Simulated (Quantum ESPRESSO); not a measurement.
# Cu3AsS4 (P-43m): the Cu K absorption edge, part 2 of 3

Aim: the near-edge shape at the Cu K edge of Cu3AsS4 (P-43m), and what the core hole does to it.

Quantum ESPRESSO 7.5; X-ray absorption near-edge structure, plane-wave PAW PBEsol, one-electron final states by a Lanczos continued fraction.

So far. Step 2 (The field without a hole): The mesh shows no gap, so the system is treated as a metal and the core electron is put at the Fermi level (neutral cell). Step 3 (Spectrum without a core hole, Cu atom 2): Main maxima below 30 eV (height): 7.9 eV (1.21) and 21.4 eV (1.48). A K edge sees empty p states on the absorber.

## Step 5: The atom with a core hole

Level of this step: all-electron atom with a core hole and its PAW potential, PBEsol, scalar-relativistic (Quantum ESPRESSO).

The final state has one core electron fewer, so a PAW data set is made for an atom with that hole.

Cu.pbesol-dn-kjpaw-1sch.ld1.in

```
&input
   title='Cu', zed=29., rel=1, iswitch=3, dft='PBESOL',
   config='1s1 2s2 2p6 3s2 3p6 4s2 4p0 3d10'
/
&inputp
   file_pseudopw='Cu.pbesol-dn-kjpaw-1sch.UPF', author='',
   lpaw=.true.,
   pseudotype=3,
   lloc=-1,
   rcloc=1.9,
   which_augfun='PSQ',
   rmatch_augfun_nc=.true.,
   nlcc=.true.,
   new_core_ps=.true.,
   rcore=1.0,
   tm=.true.,
   zval=12,
   lgipaw_reconstruction=.true., use_paw_as_gipaw=.true.
/
6
4S  1  0  2.00  0.00  1.17  2.10  0.0
4S  1  0  0.00  6.10  1.17  2.10  0.0
4P  2  1  0.00  0.00  1.17  2.10  0.0
4P  2  1  0.00  6.30  1.17  2.10  0.0
3D  3  2  10.00  0.00  1.17  1.80  0.0
3D  3  2  0.00  -0.20  1.17  1.80  0.0
```

Started as:

```
ld1.x < Cu.pbesol-dn-kjpaw-1sch.ld1.in > Cu.pbesol-dn-kjpaw-1sch.ld1.out
```

The program printed:

```text
     [... banner and references ...]
PAW data will be used for GIPAW calculation
     --------------------------- All-electron run ----------------------------

     Cu
     scalar relativistic calculation

     atomic number is 29.00
     dft =PBESOL   lsd =0 sic =0 latt =0  beta=0.20 tr2=1.0E-14
     Exchange-correlation= PBESOL
                           (   1   4  10   8   0   0   0)
     mesh =1199 r(mesh) = 100.25372 a.u. xmin = -7.00 dx = 0.01250
     1 Ry =  13.60569312 eV, c = 137.03599908

     n l     nl                  e(Ry)          e(Ha)          e(eV)
     1 0     1S 1( 1.00)      -674.4677      -337.2339     -9176.6008
     2 0     2S 1( 2.00)       -83.1449       -41.5725     -1131.2442
     2 1     2P 1( 6.00)       -73.5548       -36.7774     -1000.7637
[...]
3 2     3D 1(10.00)        -0.7707        -0.3854       -10.4863

     final scf error:  4.8E-15 reached in  29 iterations

     Etot =   -2645.253854 Ry,   -1322.626927 Ha,  -35990.512171 eV

     Ekin =    2677.642163 Ry,    1338.821082 Ha,   36431.177568 eV
     Encl =   -6542.433956 Ry,   -3271.216978 Ha,  -89014.348680 eV
     Eh   =    1335.988728 Ry,     667.994364 Ha,   18177.052643 eV
     Exc  =    -116.450789 Ry,     -58.225395 Ha,   -1584.393701 eV

     normalization and overlap integrals

     s(1S/1S) =  1.000000  <r> =   0.0516  <r2> =    0.0036  r(max) =   0.0341
     s(1S/2S) = -0.004168
     s(1S/3S) = -0.001548
     s(1S/4S) = -0.000363
     s(2S/2S) =  1.000000  <r> =   0.2295  <r2> =    0.0621  r(max) =   0.1935
[...]
s(2P/2P) =  1.000000  <r> =   0.1990  <r2> =    0.0485  r(max) =   0.1526
     s(2P/3P) = -0.000740
     s(2P/4P) = -0.000103
     s(3S/3S) =  1.000000  <r> =   0.6906  <r2> =    0.5515  r(max) =   0.5961
[...]
Encl =   -6542.433956 Ry,   -3271.216978 Ha,  -89014.348680 eV
     Eh   =    1335.988728 Ry,     667.994364 Ha,   18177.052643 eV
     Exc  =    -116.450789 Ry,     -58.225395 Ha,   -1584.393701 eV

     normalization and overlap integrals

[...]
s(2S/4S) = -0.000210
     s(2P/2P) =  1.000000  <r> =   0.1990  <r2> =    0.0485  r(max) =   0.1526
     s(2P/3P) = -0.000740
     s(2P/4P) = -0.000103
     s(3S/3S) =  1.000000  <r> =   0.6906  <r2> =    0.5515  r(max) =   0.5961
     s(3S/4S) = -0.000123
     s(3P/3P) =  1.000000  <r> =   0.7155  <r2> =    0.6053  r(max) =   0.5961
     s(3P/4P) = -0.000064
     s(4S/4S) =  1.000000  <r> =   2.6824  <r2> =    8.4498  r(max) =   2.1334
     s(4P/4P) =  1.000000  <r> =   4.2644  <r2> =   22.4877  r(max) =   3.0274
     s(3D/3D) =  1.000000  <r> =   0.9067  <r2> =    1.1187  r(max) =   0.5671

     ------------------------ End of All-electron run ------------------------

     ---------------------- Testing the pseudopotential ----------------------

     Cu
     scalar relativistic calculation

     atomic number is 29.00   valence charge is 12.00
     dft = SLA  PW   PSX  PSC   lsd =0 sic =0 latt =0  beta=0.20 tr2=1.0E-14
     mesh =1199 r(mesh) = 100.25372 xmin = -7.00 dx = 0.01250

     n l     nl             e AE (Ry)        e PS (Ry)    De AE-PS (Ry)
     1 0     4S   1( 2.00)       -0.43137       -0.43137        0.00000
     2 1     4P   1( 0.00)       -0.08304       -0.08304        0.00000
     3 2     3D   1(10.00)       -0.77073       -0.77073        0.00001

     eps = 5.1E-15  iter =  4

     Etot =   -2645.253854 Ry,   -1322.626927 Ha,  -35990.512171 eV
     Etotps =  -217.621860 Ry,    -108.810930 Ha,   -2960.896244 eV

     Ekin =     228.134563 Ry,     114.067282 Ha,    3103.928857 eV
     Encl =    -452.547656 Ry,    -226.273828 Ha,   -6157.224525 eV
     Ehrt =     123.242013 Ry,      61.621007 Ha,    1676.793011 eV
     Ecxc =    -116.450781 Ry,     -58.225390 Ha,   -1584.393587 eV
     (Ecc =     -20.314825 Ry,     -10.157412 Ha,    -276.397269 eV)

     ---------------------- End of pseudopotential test ----------------------
```

Wall time 0.73 s (1 MPI rank of Arm Neoverse V1, shared host); peak memory 0.16 GiB.

Removing the core electron and adding it to the valence shell costs the free atom 9002.7 eV.

## Step 6: Supercell with XCH, Cu atom 2

The holes are 7.4 Å apart. The excited electron is kept in the cell, where it fills the lowest empty states and screens the hole.

scf.in

```
&control
   calculation='scf', prefix='x', pseudo_dir='../pp', outdir='tmp', tprnfor=.true.
/
&system
   ibrav=0, nat=16, ntyp=4, nbnd=78
   ecutwfc=60, ecutrho=340
   occupations='smearing', smearing='mv', degauss=0.015
/
&electrons
   conv_thr=1.6e-07, electron_maxstep=120
   mixing_beta=0.5
/
ATOMIC_SPECIES
As 1.0 As.pbesol-n-kjpaw.UPF
Cu0 1.0 Cu.pbesol-dn-kjpaw-1sch.UPF
Cu 1.0 Cu.pbesol-dn-kjpaw.UPF
S 1.0 S.pbesol-nl-kjpaw.UPF
CELL_PARAMETERS angstrom
  5.25920823 0.00000000 5.25920823
  0.00000000 5.25920823 5.25920823
  -5.25920823 0.00000000 5.25920823
ATOMIC_POSITIONS crystal
As   0.00000000 0.00000000 0.00000000
As   0.50000000 0.00000000 0.50000000
Cu0  0.50000000 0.00000000 0.00000000
Cu   0.00000000 0.00000000 0.50000000
Cu   0.00000000 0.50000000 0.50000000
Cu   0.50000000 0.50000000 0.00000000
Cu   0.00000000 0.50000000 0.00000000
Cu   0.50000000 0.50000000 0.50000000
S    0.12633884 0.25267768 0.87366116
S    0.62633884 0.25267768 0.37366116
S    0.62098348 0.25267768 0.87366116
S    0.12098348 0.25267768 0.37366116
S    0.12633884 0.74732232 0.37901652
S    0.62633884 0.74732232 0.87901652
S    0.12633884 0.74732232 0.87366116
S    0.62633884 0.74732232 0.37366116
K_POINTS automatic
5 5 5 0 0 0
```

Started as:

```
OMP_NUM_THREADS=1 mpirun --oversubscribe --bind-to none -np 4 pw.x -nk 4 -in scf.in > scf.out
```

The program printed:

```text
     [... banner and references ...]
[banner, memory and clock lines left out]
using ibrav=0 with symmetry is DISCOURAGED, use correct ibrav instead

     G-vector sticks info

     bravais-lattice index     =            0
     lattice parameter (alat)  =      14.0551  a.u.
     unit-cell volume          =    1963.3047 (a.u.)^3
     number of atoms/cell      =           16
     number of atomic types    =            4
     number of electrons       =       125.00
     number of Kohn-Sham states=           78
     kinetic-energy cutoff     =      60.0000  Ry
     charge density cutoff     =     340.0000  Ry
     scf convergence threshold =      1.6E-07
     mixing beta               =       0.5000
     number of iterations used =            8  plain     mixing
     Exchange-correlation= SLA  PW   PSX  PSC
                           (   1   4  10   8   0   0   0)

     celldm(1)=  14.055109  celldm(2)=   0.000000  celldm(3)=   0.000000
     celldm(4)=   0.000000  celldm(5)=   0.000000  celldm(6)=   0.000000

     crystal axes: (cart. coord. in units of alat)
               a(1) = (   0.707107   0.000000   0.707107 )
               a(2) = (   0.000000   0.707107   0.707107 )
               a(3) = (  -0.707107   0.000000   0.707107 )

     reciprocal axes: (cart. coord. in units 2 pi/alat)
               b(1) = (  0.707107 -0.707107  0.707107 )
               b(2) = (  0.000000  1.414214 -0.000000 )
               b(3) = ( -0.707107 -0.707107  0.707107 )

     PseudoPot. #1 for As:     Pseudo is Projector augmented-wave + core cor, Zval =  5.0

     PseudoPot. #2 for Cu:     Pseudo is Projector augmented-wave + core cor, Zval = 12.0

[...]
Davidson diagonalization with overlap
     ethr =  2.43E-10,  avg # of iterations =  4.0

     End of self-consistent calculation

          k = 0.0000 0.0000 0.0000 ( 15473 PWs)   bands (ev):

    -8.2544  -7.6364  -6.2983  -6.2983  -6.2193  -5.8919  -5.8127  -5.8127
    -3.4811  -3.1378  -0.3360  -0.3360  -0.2539  -0.1862  -0.1757   0.2784
     0.6460   0.6460   1.3638   1.6368   2.0905   2.1010   2.1010   3.1487
[...]
6.9177   6.9177   6.9650   7.0898   7.1334   7.5174   7.6013   7.6013
     8.7318   8.7666   8.7666   9.2770   9.6302   9.6302  10.1129  10.9825
    11.1332  11.4595  11.4595  11.5382  11.9709  11.9710

     [... bands of 17 further k-points ...]

     the Fermi energy is     7.6063 ev

!    total energy              =   -2135.61727685 Ry
     total all-electron energy =    -34596.808198 Ry
     estimated scf accuracy    <       0.00000004 Ry
     smearing contrib. (-TS)   =       0.00123624 Ry
     internal energy E=F+TS    =   -2135.61851309 Ry

     The total energy is F=E-TS. E is the sum of the following terms:
     one-electron contribution =    -385.40428205 Ry
     hartree contribution      =     314.37588015 Ry
     xc contribution           =    -331.25660397 Ry
     ewald contribution        =    -561.27107615 Ry
     one-center paw contrib.   =   -1172.06243108 Ry

     convergence has been achieved in  11 iterations

     Forces acting on atoms (cartesian axes, Ry/au):

     atom    1 type  1   force =     0.00000000   -0.02999564   -0.00000000
     atom    2 type  1   force =    -0.00000000    0.02999564   -0.00000000
     atom    3 type  2   force =     0.00000000    0.00000000    0.00000000
[...]
atom   15 type  4   force =     0.00785502   -0.00610064   -0.00785502
     atom   16 type  4   force =    -0.00010904   -0.03529333    0.00010904

     Total force =     0.086749     Total SCF correction =     0.000280

     XML data file, charge density, pseudopotentials, collected wavefunctions
```

The job ended after 4.2 min (4 MPI ranks; peak memory 0.52 GiB; 17 min of CPU time).

Energy with the hole: -470713.555 eV, cores included.

## Step 7: Spectrum with XCH, Cu atom 2

The Lanczos recursion gives the spectrum without computing empty bands; each polarisation needs a run of its own on the full k mesh. xe0 is set between filled and empty states, and states below it are cut, here at the Fermi level, which holds the excited electron. The file of filecore holds the core orbital, taken from the hole-free data set.

xspectra.in

```
&input_xspectra
   calculation='xanes_dipole', edge='K'
   prefix='x', outdir='tmp', xiabs=2, xe0=7.6063
   xonly_plot=.false., x_save_file='xanes.sav'
   xniter=3000, xcheck_conv=20, xerror=0.005
   xcoordcrys=.false., xepsilon(1)=1, xepsilon(2)=0, xepsilon(3)=0
/
&plot
   xnepoint=413, xemin=-10, xemax=45, terminator=.true., cut_occ_states=.true.
   xgamma=0.4
/
&pseudos
   filecore='../Cu.wfc'
/
&cut_occ
   cut_desmooth=0.1, cut_stepl=0.05, cut_stepu=0.05, cut_ierror=1e-5
/
5 5 5 0 0 0
```

xspectra_1.in, as its differences from xspectra.in of step 7:

```diff
@@ -5,3 +5,3 @@
    xniter=3000, xcheck_conv=20, xerror=0.005
-   xcoordcrys=.false., xepsilon(1)=1, xepsilon(2)=0, xepsilon(3)=0
+   xcoordcrys=.false., xepsilon(1)=0, xepsilon(2)=1, xepsilon(3)=0
 /
```

Started as:

```
OMP_NUM_THREADS=1 mpirun --oversubscribe --bind-to none -np 4 xspectra.x -nk 4 -in xspectra.in > xspectra.out
```

The program printed:

```text
     [... banner and references ...]
Reading input_file

     calculation: xanes_dipole

     xepsilon  [cartesian coordinates]:   1.000000   0.000000   0.000000

     xonly_plot: FALSE
        => complete calculation: Lanczos + spectrum plot

     filecore (core-wavefunction file): ../Cu.wfc

     main plot parameters:
        cut_occ_states: TRUE
        gamma_mode:  constant
        -> using xgamma [eV]:  0.40
        xemin [eV]: -10.00
        xemax [eV]:  45.00
        xnepoint:  413
        xe0 [eV]:   7.606300 (energy zero read in input file)

     WARNING: variable ef_r is obsolete

                      Reading SCF save directory: x.save

     tmp/x.save/

     Exchange-correlation= PBESOL
                           (   1   4  10   8   0   0   0)

     G-vector sticks info

                           Getting the Fermi energy

     From SCF save directory:
        ehomo [eV]:    7.9705 (highest occupied level)
        elumo [eV]:    7.9806 (lowest occupied level)
        ef    [eV]:    7.9705

     -> ef (in eV) will be written in x_save_file

                           Energy zero of the spectrum

     -> ef will NOT be used as energy zero of the spectrum
       (because xe0 read in input file)

     G-vector sticks info

     bravais-lattice index     =            0
     lattice parameter (alat)  =      14.0551  a.u.
     unit-cell volume          =    1963.3047 (a.u.)^3
     number of atoms/cell      =           16
     number of atomic types    =            4
     number of electrons       =       125.00
     number of Kohn-Sham states=           78
     kinetic-energy cutoff     =      60.0000  Ry
     charge density cutoff     =     340.0000  Ry
     Exchange-correlation= PBESOL
                           (   1   4  10   8   0   0   0)

     celldm(1)=  14.055109  celldm(2)=   0.000000  celldm(3)=   0.000000
     celldm(4)=   0.000000  celldm(5)=   0.000000  celldm(6)=   0.000000

     crystal axes: (cart. coord. in units of alat)
               a(1) = (   0.707107   0.000000   0.707107 )
               a(2) = (   0.000000   0.707107   0.707107 )
               a(3) = (  -0.707107   0.000000   0.707107 )

     reciprocal axes: (cart. coord. in units 2 pi/alat)
               b(1) = (  0.707107 -0.707107  0.707107 )
               b(2) = (  0.000000  1.414214 -0.000000 )
               b(3) = ( -0.707107 -0.707107  0.707107 )

     PseudoPot. #1 for As:     Pseudo is Projector augmented-wave + core cor, Zval =  5.0

     PseudoPot. #2 for Cu:     Pseudo is Projector augmented-wave + core cor, Zval = 12.0

     PseudoPot. #3 for Cu:     Pseudo is Projector augmented-wave + core cor, Zval = 11.0

     ../pp/S.pbesol-nl-kjpaw.UPF
     Pseudo is Projector augmented-wave + core cor, Zval =  6.0
     Shape of augmentation charge: PSQ
     Using radial grid of 1151 points,  4 beta functions with:
                l(1) =   0
                l(2) =   0
                l(3) =   1
                l(4) =   1
     Q(r) pseudized with 0 coefficients

     atomic species   valence    mass     pseudopotential
     As                5.00     1.00000     As( 1.00)
     Cu0              12.00     1.00000     Cu( 1.00)
     Cu               11.00     1.00000     Cu( 1.00)
     S                 6.00     1.00000     S ( 1.00)

      8 Sym. Ops. (no inversion) found

   Cartesian axes

     site n.     atom                  positions (alat units)
         1        As     tau(   1) = (   0.0000000   0.0000000   0.0000000  )
         2        As     tau(   2) = (   0.0000000   0.0000000   0.7071068  )
         3        Cu0    tau(   3) = (   0.3535534   0.0000000   0.3535534  )
         4        Cu     tau(   4) = (  -0.3535534   0.0000000   0.3535534  )
         5        Cu     tau(   5) = (  -0.3535534   0.3535534   0.7071068  )
         6        Cu     tau(   6) = (   0.3535534   0.3535534   0.7071068  )
         7        Cu     tau(   7) = (   0.0000000   0.3535534   0.3535534  )
         8        Cu     tau(   8) = (   0.0000000   0.3535534   1.0606602  )
[...]
14        S      tau(  14) = (  -0.1786701   0.5284367   1.5928837  )
        15        S      tau(  15) = (  -0.5284367   0.5284367   1.2355435  )
        16        S      tau(  16) = (   0.1786701   0.5284367   1.2355435  )

     number of k points=   125  Marzari-Vanderbilt smearing, width (Ry)=  0.0150

     Number of k-points >= 100: set verbosity='high' to print them.

     Dense  grid:   207823 G-vectors     FFT dimensions: (  90,  90,  90)

     Smooth grid:   122997 G-vectors     FFT dimensions: (  72,  72,  72)

     The potential is recalculated from file :
     tmp/x.save/charge-density

     Starting wfcs are   94 atomic wfcs
     Checking if some PAW data can be deallocated...

               Reading core wavefunction file for the absorbing atom

     ../Cu.wfc successfully read

                              Attributing the PAW radii
                     for the absorbing atom [units: Bohr radius]

        PAW proj 1: r_paw(l= 0)= 3.15  (1.5*r_cut)
        PAW proj 2: r_paw(l= 0)= 3.15  (1.5*r_cut)
        PAW proj 3: r_paw(l= 1)= 3.15  (1.5*r_cut)
        PAW proj 4: r_paw(l= 1)= 3.15  (1.5*r_cut)
        PAW proj 5: r_paw(l= 2)= 2.70  (1.5*r_cut)
        PAW proj 6: r_paw(l= 2)= 2.70  (1.5*r_cut)

        NB: The calculation will not necessary use all these r_paw values.
            - For a edge in the electric-dipole approximation,
              only the r_paw(l=1) values are used.
            - For a K edge in the electric-quadrupole approximation,
              only the r_paw(l=2) values are used.

            - For a L2 or L3 edge in the electric-quadrupole approximation,

              all projectors (s, p and d) are used.

                          Starting XANES calculation
                     in the electric dipole approximation

     Method of calculation based on the Lanczos recursion algorithm
        - STEP 1: Construction of a kpoint-dependent Lanczos basis,
          in which the Hamiltonian is tridiagonal (each 'iter'
          corresponds to the calculation of one more Lanczos vector)
        - STEP 2: Calculation of the cross-section as a continued fraction
          averaged over the k-points.

     ... Begin STEP 1 ...

        Radial transition matrix element(s) used in the calculation of the
        initial vector of the Lanczos basis (|tilde{phi}_abs> normalized)
        | For PAW proj. (l=1) #1: radial matrix element =   0.003701586
        | For PAW proj. (l=1) #2: radial matrix element =   0.007022561

NB: the    32 k-point are not all listed below because npool=  4
        |-------------------------------------------------------------
        ! k-point #     1:  ( 0.0000,  0.0000,  0.0000),  0.0160,   1
        |-------------------------------------------------------------
 okvan= T
        |   Norm of the initial Lanczos vector: 0.51836810E-02
        |   Estimated error at iter     20:   1.01005010
        |   Estimated error at iter     40:   0.20733132
        |   Estimated error at iter     60:   0.25814308
        |   Estimated error at iter     80:   0.33292695
        |   Estimated error at iter    100:   0.35225215
[...]
!   => CONVERGED at iter    420 with error=  0.00397203
        |-------------------------------------------------------------
        ! k-point #     2:  (-0.1414, -0.1414,  0.1414),  0.0160,   1
        |-------------------------------------------------------------
 okvan= T
        |   Norm of the initial Lanczos vector: 0.51836795E-02
[...]
!   => CONVERGED at iter    480 with error=  0.00365602
        |-------------------------------------------------------------
     [... 29 further k-points ...]
        ! k-point #    32:  ( 0.0000,  0.0000,  0.2828),  0.0160,   1
        |-------------------------------------------------------------
 okvan= T
        |   Norm of the initial Lanczos vector: 0.51836774E-02
[...]
|   Estimated error at iter    520:   0.00749078
        |   Estimated error at iter    540:   0.00769204
        |   Estimated error at iter    560:   0.00745803
        !   => CONVERGED at iter    580 with error=  0.00486102

     Results of STEP 1 successfully written in x_save_file
     x_save_file name:
     ->  xanes.sav
     x_save_file version:  2

     ... End STEP 1 ...

     ... Begin STEP 2 ...

     The spectrum is calculated using the following parameters:
        xe0 [eV]:    7.6063
        the occupied states are elimintate from the spectrum
        xemin [eV]: -10.00
        xemax [eV]:  45.00
        xnepoint:  413
        constant broadening parameter [eV]:    0.400
        Core level energy [eV]:  -8979.
         (from electron binding energy of neutral atoms in X-ray data booklet)

     Cross-section successfully written in xanes.dat

     ... End STEP 2 ...

                                END JOB XSpectra
```

It took 13 min on 4 MPI ranks; peak memory 0.31 GiB; 53 min of CPU time.

The Cu K spectrum, Cu atom 2, excited-electron core hole (neutral cell) (energy from the energy zero of the input (xe0, at the border of filled and empty states); intensity scaled to a mean of 1 over the first 20 eV; folded afterwards to Lorentzian half width 0.78 eV up to 4 eV, rising linearly to 1.75 eV at 25 eV; the points at xe0, where the cut of filled states can leave a spike, are interpolated):

```
E (eV)  intensity
  -2.0       0.08
  -0.5       0.12
   1.0       0.24
   2.5       0.41
   4.0       0.82
   5.5       1.13
   7.0       1.23
   8.5       1.08
  10.0       1.05
  11.5       1.10
  13.0       1.15
  14.5       1.21
  16.0       1.21
  17.5       1.24
  19.0       1.29
  20.5       1.27
  22.0       1.21
  23.5       1.17
  25.0       1.17
  26.5       1.17
  28.0       1.25
  29.5       1.35
  31.0       1.43
```

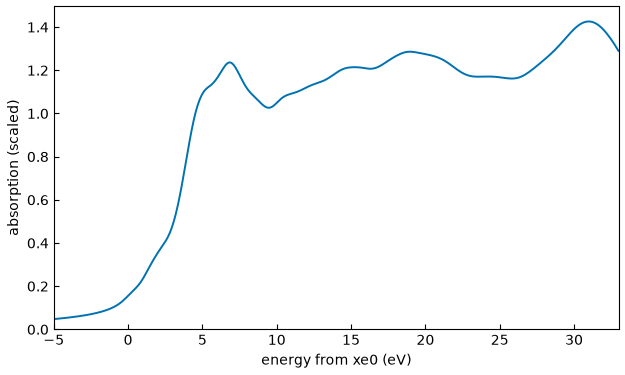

The Cu K edge, Cu atom 2, excited-electron core hole (neutral cell): main maxima at 6.8 and 19.0 eV.

Main maxima below 30 eV (height): 6.8 eV (1.24) and 19.0 eV (1.29). 

The total-energy difference is 9005.41 eV. One term is added: -29.93 eV, since the hole is spin-paired here and a spin-polarised one costs that much less in the free atom (computed apart). The photon energy is then 8975.48 eV. The tabulated edge of the element is 8979 eV. The functional leaves an error in such absolute values: in the free atom PBEsol prices this hole 8.5 eV below PBE (computed apart), and PBE is itself good to a few eV.

[end of part 2 of 3]

[Banner, clock and machine lines of the logs are left out without a mark of their own.]

[Logs are printed without paths, hosts, clocks, repeated set-up lines and the standing remarks that a program may print on its own settings, such as how far it seeks lower states.]

[Hosts, paths, dates, database ids (printed as entryN), source tags and the programs' standing remarks are cut or masked in the printed files.]

[Lists of maxima count a maximum above −3 eV only where it reaches 4 % of the highest in the window and stands out from its surroundings by 2 % of it (1.5 % where it reaches 55 %); shoulders and weaker maxima are passed over, and of the rest the first, up to two pre-edge ones and the few strongest are named.]
